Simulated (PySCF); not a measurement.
**Pt: converge calculation**

- system: Pt (1 atom in the cell)
- method: Kohn-Sham DFT of a periodic cell in Gaussian orbitals, PBE, DZVP-MOLOPT-SR/GTH-PBE, no spin polarisation (PySCF 2.14.0)

The structure derives from an entry of the Crystallography Open Database. It belongs to a series of runs on one base structure; here: k mesh = 5x5x5.

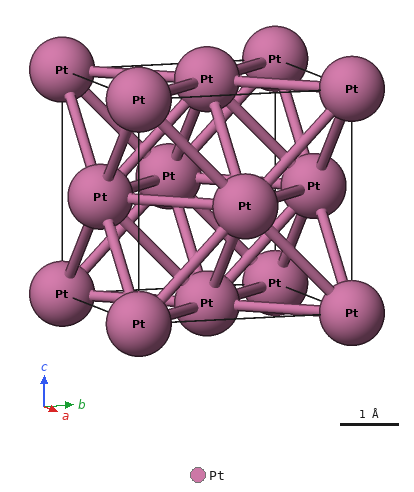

The structure as given in the input (ball-and-stick view of the cell 4 times as large as that of the calculation, set on its symmetry axes, seen slightly off an axis).

## The input
```python
import json
import numpy as np
from pyscf.pbc import gto, scf, dft, df

cell = gto.Cell()
cell.basis = 'DZVP-MOLOPT-SR-GTH-q18'
cell.pseudo = 'GTH-PBE-q18'
cell.fromfile('POSCAR', format='poscar')
cell.ke_cutoff = 108  # hartree
cell.exp_to_discard = 0.02
cell.precision = 1e-08
cell.space_group_symmetry = True
cell.symmorphic = False
cell.max_memory = 2940  # MB
cell.verbose = 4
cell.build()

res = {}
kpts = cell.make_kpts([5, 5, 5], space_group_symmetry=True, time_reversal_symmetry=True)
cell.space_group_symmetry = False  # the mesh holds the operations; no search on the supercells of the integral code
mf = dft.KRKS(cell, kpts, xc='pbe')
mf = mf.multigrid_numint()
mf = mf.smearing(sigma=0.00183747, method='fermi')  # hartree
mf.conv_tol = 1e-07
mf.max_cycle = 60

mf.kernel()
res.update(converged=bool(mf.converged), e_tot=mf.e_tot, nelec=cell.nelectron, nao=cell.nao, mesh=list(map(int, cell.mesh)), a=cell.lattice_vectors().tolist(), coords=cell.atom_coords().tolist(),
           mo_energy=[np.real(x).tolist() for x in mf.mo_energy], mo_occ=[np.real(x).tolist() for x in mf.mo_occ])
res.update(e_free=mf.e_free, e_zero=mf.e_zero)
res.update(kpts=kpts.kpts_scaled_ibz.tolist(), weights=kpts.weights_ibz.tolist())
res['parts'] = {k: float(np.real(v)) for k, v in mf.scf_summary.items() if np.isscalar(v)}
json.dump(res, open('results.json', 'w'))
if not mf.converged:
    raise SystemExit('SCF not converged')

print('levels (eV)')
for i, kp in enumerate(res['kpts'][:40]):
    print('k %7.4f %7.4f %7.4f  ' % tuple(kp), ' '.join('%.3f' % (x * 27.211386) for x in res['mo_energy'][i][:14]))

mf = mf.to_khf()  # unfold to the whole mesh
kpts = mf.kpts
# Mulliken populations
dm, s = np.asarray(mf.make_rdm1()), np.asarray(mf.get_ovlp())
sites = cell.aoslice_by_atom()[:, 2:]
tot = np.einsum('kij,kji->i', dm, s).real / len(kpts)
res['mulliken'] = [cell.atom_charge(i) - tot[a0:a1].sum() for i, (a0, a1) in enumerate(sites)]
print('Mulliken charges', np.round(res['mulliken'], 5))
res['meta_lowdin'] = mf.mulliken_meta()[1].tolist()
res['done'] = True
json.dump(res, open('results.json', 'w'))
```

## File POSCAR
```
Pt
1.0
    0.0000000000      1.9609000000      1.9609000000
    1.9609000000      0.0000000000      1.9609000000
    1.9609000000      1.9609000000      0.0000000000
Pt
1
Direct
    0.0000000000      0.0000000000      0.0000000000
```

Run as:
```bash
OMP_NUM_THREADS=2 python -u run.py > log
```

## Output
```
Discarded 0 diffused primitive functions, 0 contracted functions
time reversal: False
k-points in IBZ                         weights
  0:  0.000000,  0.000000,  0.000000    1/125
  1:  0.600000,  0.600000,  0.000000    6/125
  2:  0.600000,  0.600000,  0.600000    8/125
  3:  0.800000,  0.400000,  0.400000    12/125
  4:  0.800000,  0.600000,  0.400000    24/125
  5:  0.800000,  0.800000, -0.000000    6/125
  6:  0.800000,  0.800000,  0.200000    24/125
  7:  0.800000,  0.800000,  0.400000    24/125
  8:  0.800000,  0.800000,  0.600000    12/125
  9:  0.800000,  0.800000,  0.800000    8/125

******** <class 'pyscf.pbc.scf.smearing.SmearingKsymAdaptedKRKS'> ********
method = SmearingKsymAdaptedKRKS
initial guess = minao
damping factor = 0
level_shift factor = 0
DIIS = <class 'pyscf.scf.diis.CDIIS'>
diis_start_cycle = 1
diis_space = 8
diis_damp = 0
SCF conv_tol = 1e-07
SCF conv_tol_grad = None
SCF max_cycles = 60
direct_scf = True
direct_scf_tol = 1e-13

******** PBC SCF flags ********
N kpts (BZ) = 125
N kpts (IBZ) = 10
Exchange divergence treatment (exxdiv) = ewald
    madelung (= occupied orbital energy shift) = 0.12372913074774167
    Total energy shift due to Ewald probe charge = -1/2 * Nelec*madelung = -1.11356217673
DF object = <pyscf.pbc.df.fft.FFTDF object>
XC functionals = pbe
small_rho_cutoff = 0
Uniform grid, mesh = [27 27 27]
Set gradient conv threshold to 0.000316228
nelec by numeric integration = 18.000000000000124
init E= -117.604687164654
    sigma = 0.00183747  Optimized mu = 0.822304730897  entropy = 0.57735812467
nelec by numeric integration = 18.000000000000004
    Total E(T) = -120.11361563938  Free energy = -120.114676517613  E0 = -120.114146078496
cycle= 1 E= -120.11361563938  delta_E= -2.51  |g|= 1.07  |ddm|= 13.6
    sigma = 0.00183747  Optimized mu = 0.948488839956  entropy = 0.714805166979
nelec by numeric integration = 18.000000000000025
    Total E(T) = -120.087277373075  Free energy = -120.088590806125  E0 = -120.0879340896
cycle= 2 E= -120.087277373075  delta_E= 0.0263  |g|=  1.2  |ddm|=  9.8
    sigma = 0.00183747  Optimized mu = 0.864317354246  entropy = 0.60512418251
nelec by numeric integration = 18.00000000000002
    Total E(T) = -120.177804124137  Free energy = -120.178916021669  E0 = -120.178360072903
cycle= 3 E= -120.177804124137  delta_E= -0.0905  |g|= 0.0488  |ddm|= 6.12
    sigma = 0.00183747  Optimized mu = 0.868527120372  entropy = 0.599417588458
nelec by numeric integration = 18.00000000000002
    Total E(T) = -120.177998173667  Free energy = -120.179099585504  E0 = -120.178548879585
cycle= 4 E= -120.177998173667  delta_E= -0.000194  |g|= 0.00396  |ddm|= 0.22
    sigma = 0.00183747  Optimized mu = 0.868132623214  entropy = 0.599511644948
nelec by numeric integration = 18.000000000000018
    Total E(T) = -120.177999059648  Free energy = -120.17910064431  E0 = -120.178549851979
cycle= 5 E= -120.177999059648  delta_E= -8.86e-07  |g|= 0.00013  |ddm|= 0.0172
    sigma = 0.00183747  Optimized mu = 0.868120991512  entropy = 0.599538119298
nelec by numeric integration = 18.00000000000002
    Total E(T) = -120.177999012184  Free energy = -120.179100645492  E0 = -120.178549828838
cycle= 6 E= -120.177999012184  delta_E= 4.75e-08  |g|= 1.46e-06  |ddm|= 0.000692
    sigma = 0.00183747  Optimized mu = 0.868120852132  entropy = 0.59953561914
nelec by numeric integration = 18.00000000000002
    Total E(T) = -120.177999016776  Free energy = -120.17910064549  E0 = -120.178549831133
Extra cycle  E= -120.177999016776  delta_E= -4.59e-09  |g|= 6.87e-07  |ddm|= 4.39e-05
converged SCF energy = -120.177999016776
levels (eV)
k  0.0000  0.0000  0.0000   -74.503 -29.188 -29.188 -29.188 13.436 19.883 19.883 19.883 22.058 22.058 43.656 46.852 46.852 46.852
k  0.6000  0.6000  0.0000   -74.468 -29.580 -29.344 -29.344 16.751 17.252 23.274 23.526 23.543 23.543 35.885 37.006 37.006 46.924
k  0.6000  0.6000  0.6000   -74.478 -29.601 -29.249 -29.249 16.313 19.923 19.923 21.627 23.382 23.382 31.777 45.214 45.214 48.649
k  0.8000  0.4000  0.4000   -74.464 -29.572 -29.428 -29.338 17.153 17.783 21.399 22.749 23.762 29.160 30.468 34.165 37.850 46.069
k  0.8000  0.6000  0.4000   -74.467 -29.535 -29.432 -29.331 18.075 18.469 19.343 22.083 23.526 27.778 33.154 34.294 37.691 50.182
k  0.8000  0.8000 -0.0000   -74.490 -29.342 -29.248 -29.248 15.379 18.729 20.875 20.970 20.970 22.580 43.255 43.255 43.262 44.661
k  0.8000  0.8000  0.2000   -74.476 -29.526 -29.308 -29.289 17.095 18.634 19.809 21.170 23.621 23.932 34.751 40.993 41.099 45.821
k  0.8000  0.8000  0.4000   -74.471 -29.585 -29.368 -29.279 17.421 19.064 20.373 20.781 23.282 27.146 30.102 38.399 42.787 44.762
k  0.8000  0.8000  0.6000   -74.482 -29.467 -29.319 -29.230 16.799 18.915 19.912 21.079 21.293 24.102 37.205 39.139 45.885 48.603
k  0.8000  0.8000  0.8000   -74.493 -29.348 -29.212 -29.212 14.878 19.452 20.266 20.266 22.010 22.010 40.037 46.268 47.708 47.708
Mulliken charges [-0.]
 ** Mulliken pop on meta-lowdin orthogonal AOs **
 ** Mulliken pop  **
pop of  0 Pt 5s           1.83314
pop of  0 Pt 6s           1.26239
pop of  0 Pt 7s           0.01073
pop of  0 Pt 5px          1.99986
pop of  0 Pt 5py          1.99986
pop of  0 Pt 5pz          1.99986
pop of  0 Pt 6px          0.03638
pop of  0 Pt 6py          0.03638
pop of  0 Pt 6pz          0.03638
pop of  0 Pt 5dxy         1.68801
pop of  0 Pt 5dyz         1.68801
pop of  0 Pt 5dz^2        1.82651
pop of  0 Pt 5dxz         1.68801
pop of  0 Pt 5dx2-y2      1.82651
pop of  0 Pt 6dxy         0.01086
pop of  0 Pt 6dyz         0.01086
pop of  0 Pt 6dz^2        0.00928
pop of  0 Pt 6dxz         0.01086
pop of  0 Pt 6dx2-y2      0.00928
pop of  0 Pt 5f-3         0.00231
pop of  0 Pt 5f-2         0.00469
pop of  0 Pt 5f-1         0.00173
pop of  0 Pt 5f+0         0.00318
pop of  0 Pt 5f+1         0.00173
pop of  0 Pt 5f+2         0.00086
pop of  0 Pt 5f+3         0.00231
 ** Mulliken atomic charges  **
charge of    0Pt =     -0.00000
```

## Results in brief

```csv
quantity,value
outcome,converged
space group (tolerance 0.01 Å),Fm-3m (225)
electrons treated,18
free energy,−3270.2399 eV
total energy,−3270.2099 eV
Fermi energy of the self-consistent step,23.623 eV
gap on the k-point mesh,none (metallic)
hardware,"2 threads of AMD EPYC (Zen 5), 32 GiB of memory available, shared host"
wall time,61 s (CPU time 1.8 min)
peak memory,1.4 GiB
```

## Notes

Points of doubt noted for this run: coarse mesh. Spin–orbit coupling is left out, which matters for Pt. The k-point mesh is coarse for a cell of this size, so the results may not be converged.
